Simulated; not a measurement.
# Sn10H14O: molecular dynamics

System: Sn10H14O (Sn10H16 off sphere).
Method: RKS r2SCAN-rvv10/def2-SVP.

The geometry comes from this level: PBE-D4/def2-SVP. Figures and captions count atoms from 1; the log counts them from 0 in places.

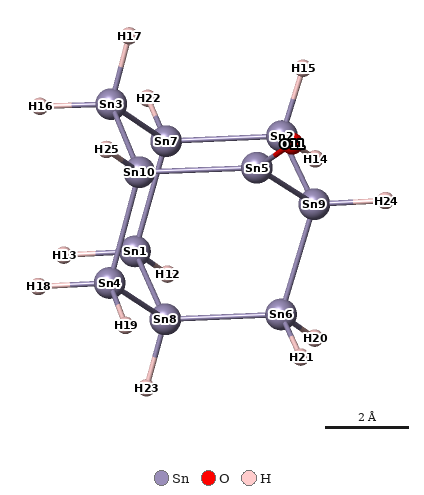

Fig. 1: The starting structure (ball-and-stick view, seen at a tilt; atoms are numbered from 1 in the order of the input). Sticks mark near contacts.

Input file:
```yaml
crystal:
  periodic: [false, false, false]
  atoms:
    - {symbol: Sn, position_ang: [0.017498, -3.110787, 0.022102]}
    - {symbol: Sn, position_ang: [-0.012777, 0.102003, -3.262949]}
    - {symbol: Sn, position_ang: [-3.262315, 0.121487, 0.026700]}
    - {symbol: Sn, position_ang: [0.009668, 0.146517, 3.260832]}
    - {symbol: Sn, position_ang: [-0.016847, 3.370526, -0.019504]}
    - {symbol: Sn, position_ang: [3.260254, 0.158347, -0.032475]}
    - {symbol: Sn, position_ang: [-1.626971, -1.497986, -1.598479]}
    - {symbol: Sn, position_ang: [1.643998, -1.455363, 1.617653]}
    - {symbol: Sn, position_ang: [1.646615, 1.771661, -1.699496]}
    - {symbol: Sn, position_ang: [-1.669107, 1.774574, 1.674256]}
    - {symbol: O, position_ang: [-0.023605, 5.251215, -0.028092]}
    - {symbol: H, position_ang: [1.004549, -4.138567, -0.970003]}
    - {symbol: H, position_ang: [-0.959079, -4.133012, 1.030216]}
    - {symbol: H, position_ang: [0.985315, -0.911531, -4.260963]}
    - {symbol: H, position_ang: [-0.994981, 1.070815, -4.316033]}
    - {symbol: H, position_ang: [-4.273366, -0.876973, 1.025900]}
    - {symbol: H, position_ang: [-4.302926, 1.104668, -0.954726]}
    - {symbol: H, position_ang: [-0.973934, -0.866397, 4.273163]}
    - {symbol: H, position_ang: [0.980180, 1.141585, 4.300361]}
    - {symbol: H, position_ang: [4.281175, -0.844411, -1.017199]}
    - {symbol: H, position_ang: [4.291921, 1.165154, 0.934283]}
    - {symbol: H, position_ang: [-2.643573, -2.499670, -2.597041]}
    - {symbol: H, position_ang: [2.672241, -2.431244, 2.629787]}
    - {symbol: H, position_ang: [2.628953, 2.791364, -2.710588]}
    - {symbol: H, position_ang: [-2.662887, 2.796025, 2.672308]}
basis:
  gaussian: {orbitals: def2-SVP}
hamiltonian: {xc: {name: r2SCAN}, dispersion: rvv10}
md: {timestep: 1 fs, n_steps: 25, ensemble: nvt_langevin, temperature: 1000, initial_velocities: maxwell_boltzmann, friction: 0.01, seed: 648}
scf: {omitted_lower_state_checks: [starts]}
```

Launch command:
```bash
dft run in.yaml --threads 2 --pin off --events-out ev --progress --plain --max-ram 32768MiB --backend cuda --devices 0, --max-vram 18GiB
```

Output:
```
Functional definition: r2SCAN+rVV10
  name "r2SCAN+rVV10"
  cite "Furness, Kaplan, Ning, Perdew & Sun, J. Phys. Chem. Lett. 11, 8208 (2020) doi:10.1021/acs.jpclett.0c02405"
  cite "Furness, Kaplan, Ning, Perdew & Sun, J. Phys. Chem. Lett. 11, 9248 (2020) doi:10.1021/acs.jpclett.0c03077"
  cite "Vydrov & Van Voorhis, J. Chem. Phys. 133, 244103 (2010) doi:10.1063/1.3521275"
  cite "Sabatini, Gorni & de Gironcoli, Phys. Rev. B 87, 041108(R) (2013) doi:10.1103/PhysRevB.87.041108"
  cite "Ning et al., Phys. Rev. B 106, 075422 (2022) doi:10.1103/PhysRevB.106.075422"
  parent "r2scan"
  parameter k0 = 0.174
  parameter k1 = 0.065
  parameter a1 = 4.9479
  exchange = r2scan_x(k0 = k0, k1 = k1, a1 = a1)
  correlation = r2scan_c + rvv10(11.95, 0.0093)
these checks for a lower state are left out or cut short: starts
3865 factors; their error is unknown
mean field evaluation 1: about -60588.8819 eV, gradient 7.5e1 eV
mean field evaluation 2: about -60346.8083 eV, gradient 2.0e2 eV
mean field evaluation 4: about -60595.5946 eV, gradient 4.0e1 eV
mean field evaluation 8: about -60602.1830 eV, gradient 1.0e0 eV
mean field evaluation 16: about -60602.1439 eV, gradient 4.9e-3 eV
mean field -60602.14394325 eV, -2227.0877123059 hartree, gradient 1.9e-5 eV, S^2 0.000000; 0 other end points of the search recorded, 0 dependent functions left out
the calculation of the forces begins
reference -60602.14397088 eV, -2227.0877133212 hartree; 121, 121 occupied and 223, 223 virtual orbitals, 3865 factors
md step     0: t =     0.00 fs  T =   960.0 K  F+E_penalty+E_count = -60602.14394325 eV  E_kin = 3.102240 eV  (35 SCF iters)
these checks for a lower state are left out or cut short: starts, cluster_reference, orbital_swaps, neighbouring_geometries, increment
3865 factors; their error is unknown
mean field -60602.03538307 eV, -2227.0837227930 hartree, gradient 2.6e-5 eV, S^2 0.000000; 0 other end points of the search recorded, 0 dependent functions left out
the calculation of the forces begins
reference -60602.03541068 eV, -2227.0837238076 hartree; 121, 121 occupied and 223, 223 virtual orbitals, 3865 factors
md step     1: t =     1.00 fs  T =   892.8 K  F+E_penalty+E_count = -60602.03538307 eV  E_kin = 2.885175 eV  (34 SCF iters)
[... from here on the SCF iterations and repeated set-up lines of each step are left out, up to the last step ...]
md step     2: t =     2.00 fs  T =   791.1 K  F+E_penalty+E_count = -60601.75939278 eV  E_kin = 2.556600 eV  (34 SCF iters)
md step     3: t =     3.00 fs  T =   747.1 K  F+E_penalty+E_count = -60601.42114566 eV  E_kin = 2.414291 eV  (34 SCF iters)
md step     4: t =     4.00 fs  T =   649.6 K  F+E_penalty+E_count = -60601.15435372 eV  E_kin = 2.099248 eV  (35 SCF iters)
md step     5: t =     5.00 fs  T =   627.2 K  F+E_penalty+E_count = -60601.06091214 eV  E_kin = 2.026752 eV  (34 SCF iters)
md step     6: t =     6.00 fs  T =   685.6 K  F+E_penalty+E_count = -60601.13420245 eV  E_kin = 2.215636 eV  (35 SCF iters)
md step     7: t =     7.00 fs  T =   742.3 K  F+E_penalty+E_count = -60601.24569967 eV  E_kin = 2.398899 eV  (34 SCF iters)
md step     8: t =     8.00 fs  T =   713.9 K  F+E_penalty+E_count = -60601.29022368 eV  E_kin = 2.307093 eV  (34 SCF iters)
md step     9: t =     9.00 fs  T =   721.0 K  F+E_penalty+E_count = -60601.24808430 eV  E_kin = 2.329868 eV  (34 SCF iters)
md step    10: t =    10.00 fs  T =   702.4 K  F+E_penalty+E_count = -60601.11506319 eV  E_kin = 2.269862 eV  (34 SCF iters)
md step    11: t =    11.00 fs  T =   639.3 K  F+E_penalty+E_count = -60600.89483899 eV  E_kin = 2.065756 eV  (34 SCF iters)
md step    12: t =    12.00 fs  T =   573.2 K  F+E_penalty+E_count = -60600.62539991 eV  E_kin = 1.852293 eV  (35 SCF iters)
md step    13: t =    13.00 fs  T =   478.8 K  F+E_penalty+E_count = -60600.39357251 eV  E_kin = 1.547388 eV  (35 SCF iters)
md step    14: t =    14.00 fs  T =   494.1 K  F+E_penalty+E_count = -60600.30317403 eV  E_kin = 1.596833 eV  (36 SCF iters)
md step    15: t =    15.00 fs  T =   496.9 K  F+E_penalty+E_count = -60600.39745069 eV  E_kin = 1.605647 eV  (36 SCF iters)
md step    16: t =    16.00 fs  T =   566.1 K  F+E_penalty+E_count = -60600.61319986 eV  E_kin = 1.829474 eV  (35 SCF iters)
md step    17: t =    17.00 fs  T =   659.5 K  F+E_penalty+E_count = -60600.83233673 eV  E_kin = 2.131217 eV  (35 SCF iters)
md step    18: t =    18.00 fs  T =   690.4 K  F+E_penalty+E_count = -60600.95110203 eV  E_kin = 2.230930 eV  (35 SCF iters)
md step    19: t =    19.00 fs  T =   673.2 K  F+E_penalty+E_count = -60600.92951154 eV  E_kin = 2.175441 eV  (35 SCF iters)
md step    20: t =    20.00 fs  T =   606.0 K  F+E_penalty+E_count = -60600.80244673 eV  E_kin = 1.958299 eV  (16 SCF iters)
md step    21: t =    21.00 fs  T =   508.7 K  F+E_penalty+E_count = -60600.63911567 eV  E_kin = 1.643937 eV  (35 SCF iters)
md step    22: t =    22.00 fs  T =   527.4 K  F+E_penalty+E_count = -60600.52625057 eV  E_kin = 1.704174 eV  (35 SCF iters)
md step    23: t =    23.00 fs  T =   535.2 K  F+E_penalty+E_count = -60600.54592990 eV  E_kin = 1.729357 eV  (36 SCF iters)
md step    24: t =    24.00 fs  T =   597.5 K  F+E_penalty+E_count = -60600.68799202 eV  E_kin = 1.930873 eV  (35 SCF iters)
these checks for a lower state are left out or cut short: starts, cluster_reference, orbital_swaps, neighbouring_geometries, increment
3865 factors; their error is unknown
mean field -60600.89352326 eV, -2227.0417602187 hartree, gradient 1.3e-5 eV, S^2 0.000000; 0 other end points of the search recorded, 0 dependent functions left out
the calculation of the forces begins
reference -60600.89354985 eV, -2227.0417611960 hartree; 121, 121 occupied and 223, 223 virtual orbitals, 3865 factors
these checks for a lower state are left out or cut short: starts
3865 factors; their error is unknown
mean field -60600.89352326 eV, -2227.0417602187 hartree, gradient 1.3e-5 eV, S^2 0.000000; 0 other end points of the search recorded, 0 dependent functions left out
the calculation of the forces begins
reference -60600.89354985 eV, -2227.0417611960 hartree; 121, 121 occupied and 223, 223 virtual orbitals, 3865 factors
md step    25: t =    25.00 fs  T =   657.1 K  F+E_penalty+E_count = -60600.89352326 eV  E_kin = 2.123330 eV  (16 SCF iters)
```

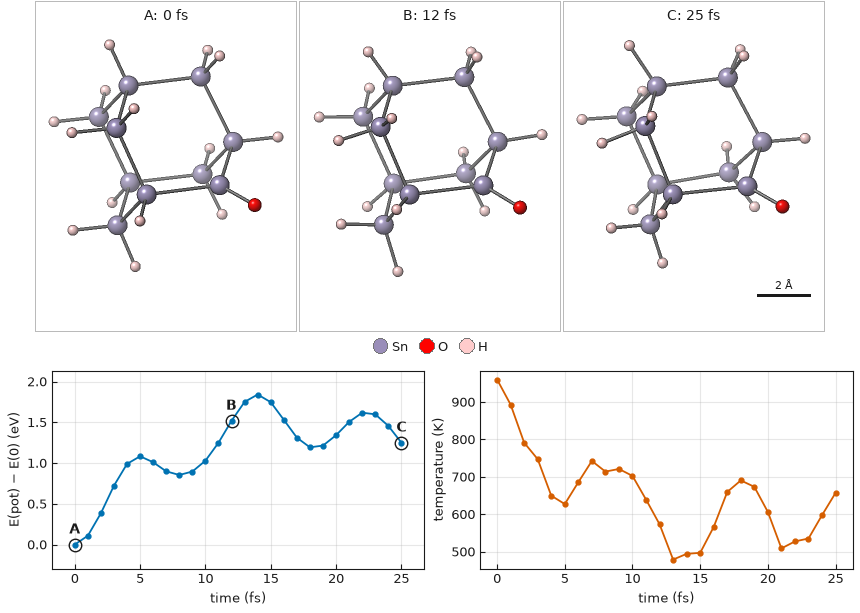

Fig. 2: Frames of the molecular dynamics (ball-and-stick, seen at a tilt) above the curves, on which the letters mark them. The trajectory kept here has 26 frames over 25 fs. The temperature starts at 960 K, ranges from 479 to 960 K and averages 576 K over the second half. The potential energy ends 1.250 eV above its first value. After an unweighted best fit of the last frame on the first, the root-mean-square displacement is 0.29 Å, and H18 has moved furthest (0.66 Å).

```
Total energy: -60600.89354985 eV, -2227.0417611960 hartree
Atom 0 at     0.019706    -3.125924    -0.004568 Å, force    -0.159879     0.868755     0.595365 eV/Å
Atom 1 at     0.030826     0.105445    -3.204312 Å, force    -0.263558     0.635238    -1.257195 eV/Å
Atom 2 at    -3.312110     0.130922    -0.094255 Å, force     0.194669    -0.177903     1.526007 eV/Å
Atom 3 at     0.024820     0.249691     3.150191 Å, force    -0.390058    -0.576102    -0.431160 eV/Å
Atom 4 at    -0.084566     3.418237     0.047117 Å, force    -0.154678    -0.949667     0.076509 eV/Å
Atom 5 at     3.169936     0.125397    -0.009675 Å, force    -0.405175     0.697826     0.522563 eV/Å
Atom 6 at    -1.624673    -1.448187    -1.599649 Å, force    -0.883812    -1.478933    -0.595053 eV/Å
Atom 7 at     1.629530    -1.453828     1.721121 Å, force    -0.613956    -0.291840    -0.480178 eV/Å
Atom 8 at     1.666444     1.828207    -1.675918 Å, force    -0.712938    -0.225640     0.664233 eV/Å
Atom 9 at    -1.724210     1.694934     1.691178 Å, force    -0.562737     1.055772    -1.101847 eV/Å
Atom 10 at    -0.024948     5.259483     0.061703 Å, force     0.104272     0.773475    -0.077872 eV/Å
Atom 11 at     1.120696    -3.796887    -1.121546 Å, force    -0.040121    -0.379956    -0.054678 eV/Å
Atom 12 at    -1.051979    -4.135973     0.923411 Å, force     0.376227    -0.052459    -0.268733 eV/Å
Atom 13 at     1.085055    -0.739557    -4.349929 Å, force    -0.424136     0.103410     0.413515 eV/Å
Atom 14 at    -1.125375     1.060520    -4.246773 Å, force     0.714771    -0.486308     0.590703 eV/Å
Atom 15 at    -3.990770    -0.775110     1.283170 Å, force     0.175249     0.030425    -0.622105 eV/Å
Atom 16 at    -4.636214     1.083757    -0.561585 Å, force    -0.063653     0.136789    -0.365543 eV/Å
Atom 17 at    -1.320987    -0.319277     3.983157 Å, force    -0.240491    -0.634670     0.576756 eV/Å
Atom 18 at     1.082142     0.898862     4.223634 Å, force     0.583980     0.788759     0.780506 eV/Å
Atom 19 at     3.946496    -1.076454    -0.813941 Å, force     0.632665    -0.853205    -0.806671 eV/Å
Atom 20 at     4.412851     1.088134     0.676938 Å, force    -0.006222    -0.002532     0.215562 eV/Å
Atom 21 at    -2.828034    -2.652567    -2.465276 Å, force     1.090197     1.029391     0.502241 eV/Å
Atom 22 at     2.310662    -2.344471     3.019817 Å, force     0.284682    -0.086511    -0.062498 eV/Å
Atom 23 at     2.774680     2.725240    -2.586790 Å, force     0.255848     0.170187    -0.310313 eV/Å
Atom 24 at    -3.006223     2.569984     2.525843 Å, force     0.508853    -0.094304    -0.030115 eV/Å
Dipole moment:     0.136601    -1.239461     0.020906 e Å
Checks for a lower state left out: starts
```

Trajectory as extended XYZ (Å, eV, eV/Å), 4 of the 26 frames kept, from step=0 to step=25:
```
25
Properties=species:S:1:pos:R:3:forces:R:3 step=0 time_fs=0.0 energy=-60602.14394 temperature=960.0
Sn    0.0175   -3.1108    0.0221    0.0009  -0.0626   0.0011
Sn   -0.0128    0.1020   -3.2629    0.0082  -0.0055  -0.0705
Sn   -3.2623    0.1215    0.0267   -0.0669  -0.0022   0.0024
Sn    0.0097    0.1465    3.2608   -0.0031  -0.0027   0.0682
Sn   -0.0168    3.3705   -0.0195   -0.0036   0.3653  -0.0034
Sn    3.2603    0.1583   -0.0325    0.0668  -0.0027   0.0003
Sn   -1.6270   -1.4980   -1.5985   -0.0351  -0.0329  -0.0336
Sn    1.6440   -1.4554    1.6177    0.0353  -0.0320   0.0346
Sn    1.6466    1.7717   -1.6995    0.0329   0.0324  -0.0307
Sn   -1.6691    1.7746    1.6743   -0.0295   0.0327   0.0332
O    -0.0236    5.2512   -0.0281    0.0024  -0.5326   0.0027
H     1.0045   -4.1386   -0.9700   -0.1109   0.1139   0.1103
H    -0.9591   -4.1330    1.0302    0.1091   0.1131  -0.1127
H     0.9853   -0.9115   -4.2610   -0.1119   0.1171   0.1155
H    -0.9950    1.0708   -4.3160    0.1072  -0.1055   0.1179
H    -4.2734   -0.8770    1.0259    0.1157   0.1119  -0.1086
H    -4.3029    1.1047   -0.9547    0.1151  -0.1074   0.1069
H    -0.9739   -0.8664    4.2732    0.1071   0.1147  -0.1155
H     0.9802    1.1416    4.3004   -0.1068  -0.1085  -0.1174
H     4.2812   -0.8444   -1.0172   -0.1177   0.1122   0.1056
H     4.2919    1.1652    0.9343   -0.1146  -0.1090  -0.1050
H    -2.6436   -2.4997   -2.5970    0.1124   0.1125   0.1102
H     2.6722   -2.4312    2.6298   -0.1137   0.1093  -0.1120
H     2.6290    2.7914   -2.7106   -0.1137  -0.1157   0.1166
H    -2.6629    2.7960    2.6723    0.1142  -0.1157  -0.1160
25
Properties=species:S:1:pos:R:3:forces:R:3 step=8 time_fs=8.0 energy=-60601.29022 temperature=713.9
Sn    0.0134   -3.1003    0.0088    0.0090  -0.1827   0.0209
Sn    0.0088    0.1037   -3.2419   -0.4172  -0.0373  -0.9083
Sn   -3.2757    0.1120   -0.0125   -0.2866   0.0769   0.8353
Sn    0.0204    0.1761    3.2300    0.1613   0.2514   0.0681
Sn   -0.0344    3.3699   -0.0020   -0.2514   2.8141   0.2631
Sn    3.2378    0.1558   -0.0289   -0.3380  -0.4663   0.1038
Sn   -1.6260   -1.4802   -1.6063   -0.8660  -0.8760  -0.4128
Sn    1.6418   -1.4563    1.6547   -0.5217   0.1553  -0.4239
Sn    1.6601    1.7869   -1.7005   -0.3795  -0.2450   0.3873
Sn   -1.6846    1.7396    1.6823    0.1329  -0.0001  -0.6342
O    -0.0434    5.3564    0.0260    0.1082  -2.9492  -0.1446
H     0.9268   -4.1578   -1.0337   -0.0163   0.2853   0.0937
H    -0.9717   -4.2303    0.8743    0.0374   0.1814   0.0784
H     1.0154   -0.9612   -4.2668   -0.4610   0.4831   0.3805
H    -1.1801    1.0187   -4.2635    0.8103  -0.4248   0.4780
H    -4.2496   -0.7564    1.1931    0.4163   0.0700  -0.4437
H    -4.4656    1.2229   -0.6107    0.2330  -0.1422  -0.2462
H    -1.2528   -0.6070    4.0433   -0.0281  -0.3205   0.3183
H     1.0475    1.0116    4.3689   -0.3007  -0.0831  -0.2098
H     4.2738   -1.0084   -0.6992    0.0563  -0.2919  -0.5416
H     4.4056    0.9326    0.8875    0.2409   0.6148   0.4668
H    -2.8353   -2.5901   -2.4590    0.9043   0.7335   0.3687
H     2.3922   -2.4227    2.8291    0.3782  -0.2053   0.1422
H     2.6472    2.6811   -2.7377    0.2980   0.2593  -0.2595
H    -2.9318    2.5710    2.5041    0.0805   0.2992   0.2195
25
Properties=species:S:1:pos:R:3:forces:R:3 step=17 time_fs=17.0 energy=-60600.83234 temperature=659.5
Sn    0.0153   -3.1054   -0.0023    0.0479   0.5712   0.2696
Sn    0.0212    0.1031   -3.2218    0.2575  -0.1778   0.1280
Sn   -3.2956    0.1168   -0.0597    0.6962   0.7336   0.2122
Sn    0.0216    0.2111    3.1808   -0.3977  -0.0221   1.1224
Sn   -0.0597    3.3902    0.0166   -0.2776   2.1745   0.3722
Sn    3.2037    0.1385   -0.0205    1.3417  -1.0367   0.1786
Sn   -1.6247   -1.4672   -1.6087    0.5771   0.1862   0.5874
Sn    1.6327   -1.4490    1.6915   -0.4169  -0.5792  -0.0155
Sn    1.6662    1.8054   -1.6820   -0.0389   0.1900  -0.0553
Sn   -1.7063    1.7154    1.6907   -0.3054   0.5543  -0.9815
O    -0.0322    5.3391    0.0648    0.0962  -2.2300  -0.2022
H     1.0017   -3.9956   -1.0927   -0.0032  -0.0564   0.0086
H    -1.0179   -4.1607    0.8696    0.0630  -0.0981   0.0565
H     1.0537   -0.7778   -4.2852   -0.1339  -0.0669   0.0424
H    -1.1370    0.9283   -4.1244   -0.1843   0.4178  -0.3824
H    -4.0372   -0.6288    1.2271   -0.3673  -0.8392   0.6215
H    -4.5816    1.1790   -0.4607    0.1266   0.0570  -0.4655
H    -1.4900   -0.4120    3.9297    0.8795  -0.1022   0.0209
H     1.1275    0.9208    4.4060   -0.7225  -0.1494  -0.5206
H     4.2407   -1.2410   -0.6376   -0.7143   0.8289  -0.0401
H     4.4893    0.9561    0.8509   -0.4561   0.0374  -0.0824
H    -2.7062   -2.5329   -2.2803   -0.4887  -0.5662  -0.7296
H     2.2023   -2.4217    3.0408    0.2209   0.2097  -0.4460
H     2.7877    2.7067   -2.6862   -0.2413  -0.2227   0.1776
H    -3.0861    2.4615    2.4530    0.4416   0.1864   0.1234
25
Properties=species:S:1:pos:R:3:forces:R:3 step=25 time_fs=25.0 energy=-60600.89352 temperature=657.1
Sn    0.0197   -3.1259   -0.0046   -0.1599   0.8688   0.5954
Sn    0.0308    0.1054   -3.2043   -0.2636   0.6352  -1.2572
Sn   -3.3121    0.1309   -0.0943    0.1947  -0.1779   1.5260
Sn    0.0248    0.2497    3.1502   -0.3901  -0.5761  -0.4312
Sn   -0.0846    3.4182    0.0471   -0.1547  -0.9497   0.0765
Sn    3.1699    0.1254   -0.0097   -0.4052   0.6978   0.5226
Sn   -1.6247   -1.4482   -1.5996   -0.8838  -1.4789  -0.5951
Sn    1.6295   -1.4538    1.7211   -0.6140  -0.2918  -0.4802
Sn    1.6664    1.8282   -1.6759   -0.7129  -0.2256   0.6642
Sn   -1.7242    1.6949    1.6912   -0.5627   1.0558  -1.1018
O    -0.0249    5.2595    0.0617    0.1043   0.7735  -0.0779
H     1.1207   -3.7969   -1.1215   -0.0401  -0.3800  -0.0547
H    -1.0520   -4.1360    0.9234    0.3762  -0.0525  -0.2687
H     1.0851   -0.7396   -4.3499   -0.4241   0.1034   0.4135
H    -1.1254    1.0605   -4.2468    0.7148  -0.4863   0.5907
H    -3.9908   -0.7751    1.2832    0.1752   0.0304  -0.6221
H    -4.6362    1.0838   -0.5616   -0.0637   0.1368  -0.3655
H    -1.3210   -0.3193    3.9832   -0.2405  -0.6347   0.5768
H     1.0821    0.8989    4.2236    0.5840   0.7888   0.7805
H     3.9465   -1.0765   -0.8139    0.6327  -0.8532  -0.8067
H     4.4129    1.0881    0.6769   -0.0062  -0.0025   0.2156
H    -2.8280   -2.6526   -2.4653    1.0902   1.0294   0.5022
H     2.3107   -2.3445    3.0198    0.2847  -0.0865  -0.0625
H     2.7747    2.7252   -2.5868    0.2558   0.1702  -0.3103
H    -3.0062    2.5700    2.5258    0.5089  -0.0943  -0.0301
```

Summary:

```csv
quantity,value
outcome,finished
mean temperature over the second half,576 K
trajectory,"25 steps, 25 fs"
ensemble,nvt_langevin
temperature in the input,1000 K
time step,1 fs
potential energy (last step),−60600.8935 eV
SCF solution under orbital rotations (last step),stable
largest force (length of the vector) (last step),1.823 eV/Å
dipole moment (last step),5.99 D
hardware,"2 CPU threads and a GPU, shared host"
wall time,2.2 min (CPU time 3 min)
peak memory,1.1 GiB
```

So short a trajectory is not equilibrated. The logged temperature at the start can lie below the typed one, since it is counted over all degrees of freedom. The mean temperature stays far from the 1000 K of the thermostat over the second half: the run isn't equilibrated.

Hardware used: one NVIDIA H100 GPU, with 2 threads of AMD EPYC 7R13. The machine and GPU were shared, and the program was a development build.
